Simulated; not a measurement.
# H₂: Seebeck coefficient of holes and electrons

H₂ in the orthorhombic space group Cmce; a = 5.132 Å, b = 4.608 Å and c = 4.611 Å. The bands were computed in the unnamed code with r²SCAN on 14 × 14 × 12 k-points. The curves assume rigid bands and one relaxation time τ for all carriers. The cell was relaxed with PBEsol.

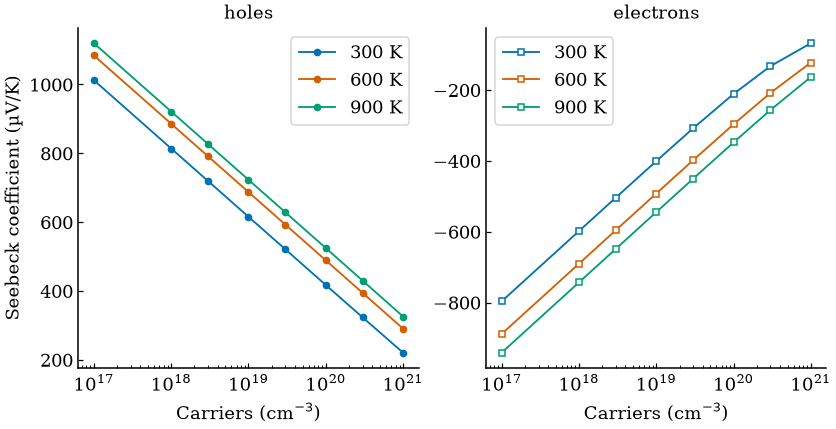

**Which carriers give the larger |S| at 300 K and 10²⁰ cm⁻³?** Holes: 417 µV/K against 211 µV/K.

**What is S of holes at 10¹⁹ cm⁻³ and 300 K?** About 615 µV/K.

**What does heating to 900 K do to it?** |S| rises to 723 µV/K.

**Why does |S| fall with doping?** More carriers bring the Fermi level closer to the band of the holes or into it, so that each carries less energy relative to the Fermi level.

A crystal with so wide a gap can hardly be doped like this; the curves show what its bands alone would give. The run says nothing on whether this crystal structure is the stable one.

Measured cost of this study's runs, whether or not they are used above (unnamed code, r2SCAN, H, 4 atoms, k-mesh 6×6×6, cutoff 500 eV), all on 2 threads of Arm Neoverse V1, shared host:

| run | dense mesh | runs | wall time |
| --- | --- | --- | --- |
| SCF | – | 2 | 1.8 to 2.1 s each |
| SCF, dense-mesh levels and bands, from a saved state | 14×14×12 | 1 | 10 s |
| SCF and states at listed k-points, from a saved state | – | 3 | 2.4 to 4.1 s each |
